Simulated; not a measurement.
# Al2O3 (R-3c): V_O, q = −1

One charge state (−1) of a vacancy in Al2O3 (R-3c), run in a cell of 80 host atoms with 1 O taken out.

Main program and level: unnamed code; plane-wave PAW DFT, PBEsol; relaxation and single points of a defect supercell at fixed charge in a uniform background.

## Step 1: Starting point

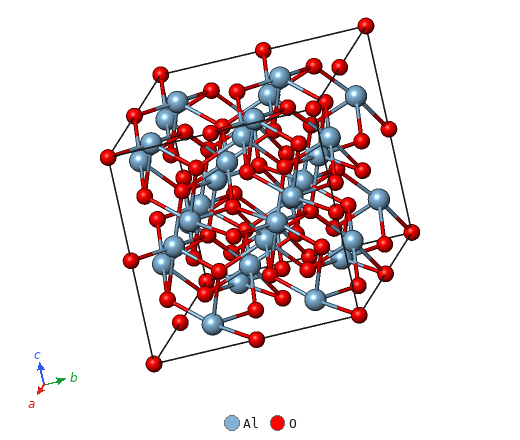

The starting structure, seen slightly off an axis (aluminium light blue, oxygen red). Bonds to atoms that aren't drawn are left out. Some periodic images of atoms are drawn too.

The cell holds 79 atoms: 32 Al and 47 O. Cell: a = 10.124 Å, b = 10.124 Å, c = 10.124 Å, α = 55.3°, β = 55.3°, γ = 55.3°. It derives from Al2O3 (space group R-3c). Nearest the centre at fractional (0.625, 0.278, 0.472): Al41 at 1.83 Å, Al2 at 1.83 Å, Al52 at 1.94 Å, Al53 at 1.94 Å, O16 at 2.49 Å, O79 at 2.49 Å, O57 at 2.58 Å, O18 at 2.58 Å. The cell carries charge −1.

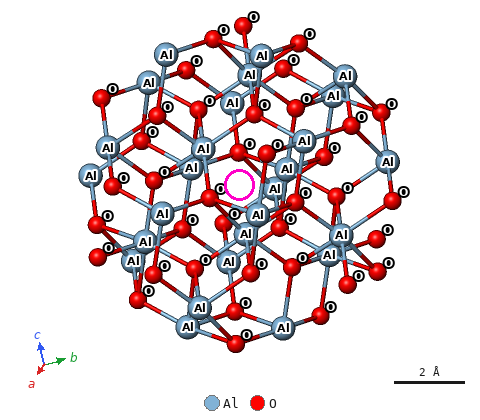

The atoms within 5 Å of the centre. A ring marks the centre wherever it is empty.

The host's dielectric constants go in as inputs: (3.29, 3.29, 3.26) for the electrons alone, (9.66, 9.66, 11.75) with the ions, from a response run on this crystal (DFPT, PBEsol) at that run's own cell.

The relaxed host is scaled by −1.5 % along all axes; the dielectric constants are those of the unstrained host.

The cell's shortest repeat is 9.4 Å.

The run is spin-polarised, with the moment locked to 1 μB.

## Step 2: Relaxing the atoms, PBEsol

Each atom starts 0.05 Å or so off its site in a random direction: a symmetric start keeps its symmetry, and would miss off-centre moves and Jahn–Teller distortions. Forces are taken at one point at (¼, ¼, ¼). The cell holds 1 electron more than the neutral one, with a uniform background that keeps it neutral on the whole. The electron count is odd, so at least one spin is unpaired; this run locks the moment at 1 μB.

Contents of qm1_M1.relax/input.yaml:

```yaml
crystal:
  lattice:
    - [4.70170575, 2.71453108, 8.54511639]
    - [-4.70170575, 2.71453108, 8.54511639]
    - [0.0, -5.42906216, 8.54511639]
  atoms:
    - { symbol: Al, position: [0.3239766, 0.3239766, 0.3239766] }
    - { symbol: Al, position: [0.4260234, 0.4260234, 0.4260234] }
    - { symbol: Al, position: [0.0739766, 0.0739766, 0.0739766] }
    - { symbol: Al, position: [0.1760234, 0.1760234, 0.1760234] }
    - { symbol: O, position: [0.22208415, 0.02791585, 0.375] }
    - { symbol: O, position: [0.47208415, 0.125, 0.27791585] }
    - { symbol: O, position: [0.02791585, 0.375, 0.22208415] }
    - { symbol: O, position: [0.375, 0.22208415, 0.02791585] }
    - { symbol: O, position: [0.125, 0.27791585, 0.47208415] }
    - { symbol: O, position: [0.27791585, 0.47208415, 0.125] }
    - { symbol: Al, position: [0.3239766, 0.3239766, 0.8239766] }
    - { symbol: Al, position: [0.4260234, 0.4260234, 0.9260234] }
    - { symbol: Al, position: [0.0739766, 0.0739766, 0.5739766] }
    - { symbol: Al, position: [0.1760234, 0.1760234, 0.6760234] }
    - { symbol: O, position: [0.22208415, 0.02791585, 0.875] }
    - { symbol: O, position: [0.47208415, 0.125, 0.77791585] }
    - { symbol: O, position: [0.02791585, 0.375, 0.72208415] }
    - { symbol: O, position: [0.375, 0.22208415, 0.52791585] }
    - { symbol: O, position: [0.125, 0.27791585, 0.97208415] }
    - { symbol: O, position: [0.27791585, 0.47208415, 0.625] }
    - { symbol: Al, position: [0.3239766, 0.8239766, 0.3239766] }
    - { symbol: Al, position: [0.4260234, 0.9260234, 0.4260234] }
    - { symbol: Al, position: [0.0739766, 0.5739766, 0.0739766] }
    - { symbol: Al, position: [0.1760234, 0.6760234, 0.1760234] }
    - { symbol: O, position: [0.22208415, 0.52791585, 0.375] }
    - { symbol: O, position: [0.47208415, 0.625, 0.27791585] }
    - { symbol: O, position: [0.02791585, 0.875, 0.22208415] }
    - { symbol: O, position: [0.375, 0.72208415, 0.02791585] }
    - { symbol: O, position: [0.125, 0.77791585, 0.47208415] }
    - { symbol: O, position: [0.27791585, 0.97208415, 0.125] }
    - { symbol: Al, position: [0.3239766, 0.8239766, 0.8239766] }
    - { symbol: Al, position: [0.4260234, 0.9260234, 0.9260234] }
    - { symbol: Al, position: [0.0739766, 0.5739766, 0.5739766] }
    - { symbol: Al, position: [0.1760234, 0.6760234, 0.6760234] }
    - { symbol: O, position: [0.22208415, 0.52791585, 0.875] }
    - { symbol: O, position: [0.47208415, 0.625, 0.77791585] }
    - { symbol: O, position: [0.02791585, 0.875, 0.72208415] }
    - { symbol: O, position: [0.375, 0.72208415, 0.52791585] }
    - { symbol: O, position: [0.125, 0.77791585, 0.97208415] }
    - { symbol: O, position: [0.27791585, 0.97208415, 0.625] }
    - { symbol: Al, position: [0.8239766, 0.3239766, 0.3239766] }
    - { symbol: Al, position: [0.9260234, 0.4260234, 0.4260234] }
    - { symbol: Al, position: [0.5739766, 0.0739766, 0.0739766] }
    - { symbol: Al, position: [0.6760234, 0.1760234, 0.1760234] }
    - { symbol: O, position: [0.72208415, 0.02791585, 0.375] }
    - { symbol: O, position: [0.97208415, 0.125, 0.27791585] }
    - { symbol: O, position: [0.52791585, 0.375, 0.22208415] }
    - { symbol: O, position: [0.875, 0.22208415, 0.02791585] }
    - { symbol: O, position: [0.77791585, 0.47208415, 0.125] }
    - { symbol: Al, position: [0.8239766, 0.3239766, 0.8239766] }
    - { symbol: Al, position: [0.9260234, 0.4260234, 0.9260234] }
    - { symbol: Al, position: [0.5739766, 0.0739766, 0.5739766] }
    - { symbol: Al, position: [0.6760234, 0.1760234, 0.6760234] }
    - { symbol: O, position: [0.72208415, 0.02791585, 0.875] }
    - { symbol: O, position: [0.97208415, 0.125, 0.77791585] }
    - { symbol: O, position: [0.52791585, 0.375, 0.72208415] }
    - { symbol: O, position: [0.875, 0.22208415, 0.52791585] }
    - { symbol: O, position: [0.625, 0.27791585, 0.97208415] }
    - { symbol: O, position: [0.77791585, 0.47208415, 0.625] }
    - { symbol: Al, position: [0.8239766, 0.8239766, 0.3239766] }
    - { symbol: Al, position: [0.9260234, 0.9260234, 0.4260234] }
    - { symbol: Al, position: [0.5739766, 0.5739766, 0.0739766] }
    - { symbol: Al, position: [0.6760234, 0.6760234, 0.1760234] }
    - { symbol: O, position: [0.72208415, 0.52791585, 0.375] }
    - { symbol: O, position: [0.97208415, 0.625, 0.27791585] }
    - { symbol: O, position: [0.52791585, 0.875, 0.22208415] }
    - { symbol: O, position: [0.875, 0.72208415, 0.02791585] }
    - { symbol: O, position: [0.625, 0.77791585, 0.47208415] }
    - { symbol: O, position: [0.77791585, 0.97208415, 0.125] }
    - { symbol: Al, position: [0.8239766, 0.8239766, 0.8239766] }
    - { symbol: Al, position: [0.9260234, 0.9260234, 0.9260234] }
    - { symbol: Al, position: [0.5739766, 0.5739766, 0.5739766] }
    - { symbol: Al, position: [0.6760234, 0.6760234, 0.6760234] }
    - { symbol: O, position: [0.72208415, 0.52791585, 0.875] }
    - { symbol: O, position: [0.97208415, 0.625, 0.77791585] }
    - { symbol: O, position: [0.52791585, 0.875, 0.72208415] }
    - { symbol: O, position: [0.875, 0.72208415, 0.52791585] }
    - { symbol: O, position: [0.625, 0.77791585, 0.97208415] }
    - { symbol: O, position: [0.77791585, 0.97208415, 0.625] }
  host:
    repeats: [2, 2, 2]
    atoms:
      - { symbol: Al, position: [0.6479532, 0.6479532, 0.6479532] }
      - { symbol: Al, position: [0.8520468, 0.8520468, 0.8520468] }
      # ... 8 more atoms of the perfect host
total_charge: -1
basis:
  ecutwfc: 420
  xc_grid: 2
hamiltonian:
  xc: pbesol
  pseudopotentials: { kind: paw, paw: { folder: soft_1 }, xc_functional: pbe }
kpoints:
  mp_grid: { grid: [1, 1, 1], shift: [0.25, 0.25, 0.25] }
magnetization:
  spin_polarized: true
  initial_magnetization: 1
  spin_locking: { lock_magnetization: hard }
scf:
  occupations: { method: fixed }
  max_iter: 60
output:
  forces: true
  charged_corrections:
    epsilon: [3.29, 3.29, 3.26]
    static_epsilon: [9.66, 9.66, 11.75]
    defect_position: [0.625, 0.277916, 0.472084]
relax:
  f_tol: 0.02
  max_steps: 80
  random_displacement: { amplitude: 0.05, seed: 176 }
checkpoint:
  write: "../qm1_M1.relax.run"
  compress: false
  write_wavefunctions: true
  write_every: 100000
```

The run is started by

```
$ dft run input.yaml --threads 4 --pin off --max-ram 7536MiB --backend cpu --events-out ev --progress --plain --runs-dir out
```

Numbers of over 12 decimals in the logs are rounded to 6 here.

Log:

```text
[... repeated set-up lines and file paths are left out, and long positions are rounded to six places ...]
Engine: dft, x86_64-unknown-linux-gnu
Pseudopotentials: kind: paw
Pseudopotential: Al, paw, valence charge 3, recommended cutoff 420 eV (normal), soft_1/Al.paw
Pseudopotential: O, paw, valence charge 6, recommended cutoff 420 eV (normal), soft_1/O.paw
Functional definition: PBEsol
  exchange = pbesol_x
  correlation = pbesol_c
Crystal: 79 atoms, lattice volume = 654.364 Å³
Basis set: ecut = 420 eV, 12761 PW (Γ), exchange–correlation on 144×144×144 points (8 copies of the dense FFT grid, shifted against one another)
Bands: 269, of which v1, the nominal top of the filled ones, is band 190 counted from 1 (189 counted from 0)
Symmetry: 1 space group operations
k-points: 1
Non-local potential: Al, projectors of the file, l = 0: 2, l = 1: 2, l = 2: 1
Non-local potential: O, projectors of the file, l = 0: 2, l = 1: 2, l = 2: 1
PAW form: soft (Blöchl's): semilocal exchange-correlation on the pseudo side does not see the compensation charge
PAW frozen core: Al, regenerated for the run's functional, and the local potential with it (the file was generated under x = pbe(κ = 0.804, μ = 0.219515), c = pbe(β = 0.066725))
PAW frozen core: O, regenerated for the run's functional, and the local potential with it (the file was generated under x = pbe(κ = 0.804, μ = 0.219515), c = pbe(β = 0.066725))
PAW one-centre angular grid: Al, 110 points (default); XC on 64 Gauss nodes
PAW one-centre angular grid: O, 110 points (default); XC on 64 Gauss nodes
Initial density: superposition of atomic densities (chi_scale 0.1, normalization cell, long waves kept (reshape's long-wave potential 0.19 eV rms))
Starting moments: Σ|m| = 1 μB on 79 of 79 sites
Initial wavefunctions: pseudopotential atomic-orbital guess
Functional: x = pbesol(κ = 0.804, μ = 0.123457), c = pbesol(β = 0.046)
SCF iter   1: F=—  HF=-43272.407577 eV  |F-HF|=—  |Δ(HF+E_count)|=         —  Δρ=5.94e-2 (↑5.88e-2 ↓5.94e-2)  dr2=8.53e1  dr2_m=3.65e-3  M=1.000 μB ∫|m|=1.000 μB  β_m=0.30  ethr=3.10e-3  ⟨swp⟩=4.0  Hψ=1652  notcnv=0  defer=152
preconditioner: auto → Resta (q_TF=auto, 2.491 Å⁻¹)  ε∞=3.3  [insulator: Δε(μ)=0.448 eV  Ē_g=18.734 eV  n_scr=168 (ndim 8)  ℏωp=28.3 eV  f_vac=0.000  ε∞_Penn≈3.3]
spin=Collinear: Resta preconditioning applied to the charge; magnetization (m = ρ↑ − ρ↓) channel mixes plain (no charge-response kernel on spin).
SCF iter   2: F=—  HF=-43254.094909 eV  |F-HF|=—  |Δ(HF+E_count)|=    1.83e1  Δρ=2.95e-2 (↑2.89e-2 ↓2.95e-2)  dr2=2.21e1  dr2_m=2.09e-3  M=1.000 μB ∫|m|=1.003 μB  β_m=0.44  ethr=3.10e-3  ⟨swp⟩=2.0  Hψ=904  notcnv=0  defer=151
SCF iter   3: F=—  HF=-43247.972870 eV  |F-HF|=—  |Δ(HF+E_count)|=    6.12e0  Δρ=1.22e-2 (↑1.19e-2 ↓1.22e-2)  dr2=1.91e0  dr2_m=4.46e-4  M=1.000 μB ∫|m|=1.012 μB  β_m=0.69  ethr=3.10e-3  ⟨swp⟩=2.0  Hψ=770  notcnv=0  defer=152
SCF iter   4: F=—  HF=-43247.568421 eV  |F-HF|=—  |Δ(HF+E_count)|=   4.04e-1  Δρ=8.54e-4 (↑8.54e-4 ↓8.37e-4)  dr2=1.15e-2  dr2_m=1.70e-5  M=1.000 μB ∫|m|=1.024 μB  β_m=0.78  ethr=5.05e-4  ⟨swp⟩=2.0  Hψ=478  notcnv=0  defer=155
SCF iter   5: F=—  HF=-43247.572216 eV  |F-HF|=—  |Δ(HF+E_count)|=   3.79e-3  Δρ=3.28e-4 (↑3.28e-4 ↓3.27e-4)  dr2=2.03e-3  dr2_m=1.84e-6  M=1.000 μB ∫|m|=1.024 μB  β_m=0.82  ethr=3.05e-6  ⟨swp⟩=3.0  Hψ=791  notcnv=0  defer=155
SCF iter   6: F=—  HF=-43247.573107 eV  |F-HF|=—  |Δ(HF+E_count)|=   8.91e-4  Δρ=1.83e-4 (↑1.80e-4 ↓1.83e-4)  dr2=6.31e-4  dr2_m=2.82e-7  M=1.000 μB ∫|m|=1.024 μB  β_m=0.76  ethr=5.35e-7  ⟨swp⟩=2.0  Hψ=795  notcnv=0  defer=155
SCF iter   7: F=—  HF=-43247.573069 eV  |F-HF|=—  |Δ(HF+E_count)|=   3.75e-5  Δρ=3.89e-5 (↑3.89e-5 ↓3.81e-5)  dr2=3.40e-5  dr2_m=2.16e-8  M=1.000 μB ∫|m|=1.024 μB  β_m=0.84  ethr=1.66e-7  ⟨swp⟩=2.0  Hψ=744  notcnv=0  defer=155
SCF iter   8: F=-43247.573070 eV  HF=-43247.573071 eV  |F-HF|=1.21e-6  |Δ(HF+E_count)|=   2.16e-6  Δρ=1.17e-5 (↑1.17e-5 ↓1.17e-5)  dr2=3.38e-6  dr2_m=1.92e-9  M=1.000 μB ∫|m|=1.024 μB  ethr=2.64e-9  ⟨swp⟩=4.0  Hψ=1360  notcnv=0
SCF 1 converged in 8 iterations: F = -43247.573070 eV  dr2 = 3.38e-6
  greatest PAW one-centre occupation: 0.865 electrons in one spin orbital (limit 2), on the O atom at site 8 (counted from 0), in its partial waves of l = 0
relax step   1: F+E_penalty+E_count = -43247.57306999 eV  Δ(F+E_penalty+E_count) = +0.000e0 eV  max|allowed force component| = 1.669e0 eV/Å  Δτ_max = 0.0000 Å  (8 SCF iters, dr2 threshold 1.00e-5 eV, accepted)
[... the SCF cycles and remarks between the steps are left out from here to the last step ...]
relax step   2: F+E_penalty+E_count = -43248.84647779 eV  Δ(F+E_penalty+E_count) = -1.273e0 eV  max|allowed force component| = 1.159e0 eV/Å  Δτ_max = 0.0553 Å  (5 SCF iters, dr2 threshold 1.00e-4 eV, accepted)
relax step   3: F+E_penalty+E_count = -43249.83949484 eV  Δ(F+E_penalty+E_count) = -9.930e-1 eV  max|allowed force component| = 2.117e-1 eV/Å  Δτ_max = 0.1002 Å  (5 SCF iters, dr2 threshold 8.39e-5 eV, accepted)
relax step   4: F+E_penalty+E_count = -43249.86542957 eV  Δ(F+E_penalty+E_count) = -2.593e-2 eV  max|allowed force component| = 1.820e-1 eV/Å  Δτ_max = 0.0283 Å  (7 SCF iters, dr2 threshold 2.80e-6 eV, accepted)
relax step   5: F+E_penalty+E_count = -43249.89585298 eV  Δ(F+E_penalty+E_count) = -3.042e-2 eV  max|allowed force component| = 2.670e-1 eV/Å  Δτ_max = 0.0452 Å  (8 SCF iters, dr2 threshold 2.07e-6 eV, accepted)
relax step   6: F+E_penalty+E_count = -43249.28333031 eV  Δ(F+E_penalty+E_count) = +6.125e-1 eV  max|allowed force component| = 2.043e0 eV/Å  Δτ_max = 0.1585 Å  (6 SCF iters, dr2 threshold 5.27e-5 eV, rejected (line search))
relax step   7: F+E_penalty+E_count = -43249.91028445 eV  Δ(F+E_penalty+E_count) = -1.443e-2 eV  max|allowed force component| = 1.968e-1 eV/Å  Δτ_max = 0.0127 Å  (9 SCF iters, accepted)
relax step   8: F+E_penalty+E_count = -43249.88739878 eV  Δ(F+E_penalty+E_count) = +2.289e-2 eV  max|allowed force component| = 3.957e-1 eV/Å  Δτ_max = 0.0724 Å  (6 SCF iters, dr2 threshold 2.10e-5 eV, rejected (line search))
relax step   9: F+E_penalty+E_count = -43249.92833345 eV  Δ(F+E_penalty+E_count) = -1.805e-2 eV  max|allowed force component| = 8.330e-2 eV/Å  Δτ_max = 0.0233 Å  (8 SCF iters, accepted)
relax step  10: F+E_penalty+E_count = -43249.88714474 eV  Δ(F+E_penalty+E_count) = +4.119e-2 eV  max|allowed force component| = 3.152e-1 eV/Å  Δτ_max = 0.0500 Å  (8 SCF iters, dr2 threshold 1.24e-6 eV, rejected (line search))
relax step  11: F+E_penalty+E_count = -43249.93098647 eV  Δ(F+E_penalty+E_count) = -2.653e-3 eV  max|allowed force component| = 5.308e-2 eV/Å  Δτ_max = 0.0208 Å  (8 SCF iters, accepted)
relax step  12: F+E_penalty+E_count = -43249.93213138 eV  Δ(F+E_penalty+E_count) = -1.145e-3 eV  max|allowed force component| = 2.036e-2 eV/Å  Δτ_max = 0.0053 Å  (6 SCF iters, dr2 threshold 5.05e-7 eV, accepted)
SCF iter   1: F=—  HF=-43249.931782 eV  |F-HF|=—  |Δ(HF+E_count)|=         —  Δρ=7.46e-5 (↑7.46e-5 ↓6.75e-5)  dr2=1.09e-4  dr2_m=2.56e-6  M=1.000 μB ∫|m|=1.049 μB  β_m=0.30  ethr=3.34e-7  ⟨swp⟩=4.5  Hψ=1050  notcnv=0  defer=155
SCF iter   2: F=—  HF=-43249.931761 eV  |F-HF|=—  |Δ(HF+E_count)|=   2.12e-5  Δρ=5.23e-5 (↑5.23e-5 ↓4.68e-5)  dr2=5.37e-5  dr2_m=1.37e-6  M=1.000 μB ∫|m|=1.049 μB  β_m=0.64  ethr=2.89e-8  ⟨swp⟩=1.0  Hψ=554  notcnv=0  defer=150
SCF iter   3: F=—  HF=-43249.932215 eV  |F-HF|=—  |Δ(HF+E_count)|=   4.54e-4  Δρ=9.38e-6 (↑9.38e-6 ↓8.97e-6)  dr2=1.46e-6  dr2_m=1.45e-8  M=1.000 μB ∫|m|=1.050 μB  β_m=0.62  ethr=1.42e-8  ⟨swp⟩=2.0  Hψ=673  notcnv=0  defer=150
SCF iter   4: F=—  HF=-43249.932215 eV  |F-HF|=—  |Δ(HF+E_count)|=   2.57e-7  Δρ=3.32e-6 (↑3.32e-6 ↓3.21e-6)  dr2=1.83e-7  dr2_m=2.85e-9  M=1.000 μB ∫|m|=1.050 μB  β_m=0.77  ethr=3.85e-10  ⟨swp⟩=2.0  Hψ=725  notcnv=0  defer=150
SCF iter   5: F=-43249.932215 eV  HF=-43249.932215 eV  |F-HF|=7.06e-9  |Δ(HF+E_count)|=   2.30e-8  Δρ=7.41e-7 (↑7.41e-7 ↓7.37e-7)  dr2=1.22e-8  dr2_m=6.73e-11  M=1.000 μB ∫|m|=1.050 μB  ethr=2.64e-11  ⟨swp⟩=3.5  Hψ=1271  notcnv=0
SCF 13 converged in 5 iterations: F = -43249.932215 eV  dr2 = 1.22e-8
relax step  13: F+E_penalty+E_count = -43249.93221487 eV  Δ(F+E_penalty+E_count) = -8.349e-5 eV  max|allowed force component| = 1.535e-2 eV/Å  Δτ_max = 0.0029 Å  (5 SCF iters, accepted)
NSCF: frozen V_eff on 1 k-points
the band table was solved once a step of the walk had ended and its energy, with any forces and stress, was formed, with the checks that follow a solve (2794 applications of the Hamiltonian). They found nothing against the state; [...]
SCF converged after 5 iterations
Magnetization: 1.0000 μB (190.0000 up, 189.0000 down)
Absolute magnetization: 1.0516 μB (∫|ρ↑−ρ↓|, with the PAW one-centre terms)
Spin contamination: 0.0033 ħ² per cell (⟨S²⟩ above its minimum at these occupations)
Per-site moments (μB) at R_I (Å): [(0.000815896, 0.752841), (0.038053, 0.773535), (0.000536082, 0.755616), [... 76 left out ...]
Free energy (F): -43249.932215 eV
Harris-Foulkes:  -43249.932215 eV  (|F-HF|=7.06e-9)
Internal energy: -43249.932215 eV  (E = F + TS)
E sigma→0 (E₀):  -43249.932215 eV
Fermi energy:    14.494521 (↑ 14.494521, ↓ 10.396429) eV
--- Per-component energies (eV) ---
  E_band       = 597.516888
  E_kinetic    = 9010.221805
  E_local      = -15410.674017  (includes V_loc(G=0)·N_el)
  E_nonlocal   = 2797.374822
  E_hartree    = 5881.665677
  E_xc         = -4638.292437
  E_vxc        = -5360.549690  (∫ρ·V_xc dr)
  E_paw        = -22039.064267  (= ΣΔE_a)
  E_vpaw       = -2202.225141  (= ΣTr[D̂ρ^β])
  E_aug_tail   = 0.037432  (compensation charges beyond the density's cutoff)
  E_ewald      = -18853.472212
  E_core_change = 2.270982  (= ΣΔE_core)
  E_smearing   = -0.000000  (= −TS)
  E_closure    = -0.000000  (closes the sum)
  E_deformation_potential = -19.268504  (in the stress; not in F)
  Σ components = -43249.932215   (vs F -43249.932215, Δ=0.00e0)
--- Forces (eV/Å), atoms counted from 1 ---
  atom   1  Al     0.00038625     0.00119351    -0.00154313
  atom   2  Al    -0.00779366     0.00447021     0.00015424
  [... 13 atoms left out ...]
  atom  16  O      0.00331844     0.00180118    -0.00010612
  [... 1 atom left out ...]
  atom  18  O      0.00344333     0.00292448     0.00042970
  [... 22 atoms left out ...]
  atom  41  Al     0.00236122    -0.01208812     0.00096542
  [... 3 atoms left out ...]
  atom  45  O     -0.00413630    -0.00167834     0.00274988
  [... 6 atoms left out ...]
  atom  52  Al     0.00666898    -0.00694460    -0.00796951
  atom  53  Al    -0.00557264     0.01534731     0.00279013
  [... 2 atoms left out ...]
  atom  56  O      0.00066105     0.00099191     0.00130421
  atom  57  O     -0.00172745    -0.00106361     0.00304421
  [... 21 atoms left out ...]
  atom  79  O     -0.00163686     0.00852868    -0.00041230
  max |Σ_I F_I| component: 4.88e-6 eV/Å
--- Charged-cell corrections in eV (Makov–Payne, q = -1.000 e, ε = [9.660, 9.660, 11.750]) ---
  F (periodic)     = -43249.932215  (uncorrected; the corrections below are reported, never added to it)
  E_corr1          = +0.232284  (monopole, q²α_M/2ε̄L, of the cell on which ε is isotropic)
  F Makov-Payne    = -43249.699931  (F + E_corr1; no measured alignment; for a localised charge, not one spread in a band: unchecked)
  no potential alignment in this run, which stands beside a crystal: run the host's input off dft write-host-input, and read the two finished runs by dft place-levels (neither reads a slab, a wire or a sheet, whose cell leaves a vacuum)
--- Band table (eV) ---
  k-point 0 ↑: bands = ["-11.4131", "-10.8619", "-10.4107", "-10.3882", [... 261 left out ...] "21.3019", "21.3558", "21.3911", "21.4633"]
  k-point 0 ↓: bands = ["-11.4055", "-10.8553", "-10.4033", "-10.3849", [... 261 left out ...] "21.3284", "21.3815", "21.4063", "21.4889"]
--- Relaxed structure (13 steps of the walk, 10 accepted, 0 SCFs on fresh bases) ---
  F+E_penalty+E_count = -43249.93221487 eV   max|allowed force component| = 1.535e-2 eV/Å
  atoms:
    - { symbol: Al, position: [0.323592, 0.323953, 0.326163] }
    - { symbol: Al, position: [0.442565, 0.411027, 0.430594] }
    [... 13 atoms left out ...]
    - { symbol: O, position: [0.473057, 0.127387, 0.776016] }
    [... 1 atom left out ...]
    - { symbol: O, position: [0.366437, 0.215486, 0.530423] }
    [... 22 atoms left out ...]
    - { symbol: Al, position: [0.807281, 0.318998, 0.339249] }
    [... 3 atoms left out ...]
    - { symbol: O, position: [0.723828, 0.026461, 0.373160] }
    [... 6 atoms left out ...]
    - { symbol: Al, position: [0.569983, 0.083319, 0.568108] }
    - { symbol: Al, position: [0.680799, 0.181417, 0.667042] }
    [... 2 atoms left out ...]
    - { symbol: O, position: [0.526657, 0.376671, 0.723457] }
    - { symbol: O, position: [0.884238, 0.219283, 0.534511] }
    [... 21 atoms left out ...]
    - { symbol: O, position: [0.777493, 0.973515, 0.622698] }
```

It took 89 s on 4 threads of Intel Xeon 6975P-C (Granite Rapids), shared host; peak memory 2.2 GiB.

(Continued in part 2 of 2.)

[Logs are printed without paths, hosts, clocks, repeated set-up lines and the standing remarks that a program may print on its own settings, such as how far it seeks lower states.]

[Hosts, paths, dates, database ids (printed as entryN), source tags and the programs' standing remarks are cut or masked in the printed files.]

[A defect's name tells the site on which it was built; relaxed atoms can leave that site.]

[For some hosts the program warned that the k-mesh of the response run may be too coarse for force constants and the static dielectric constant; such warnings are not shown here.]
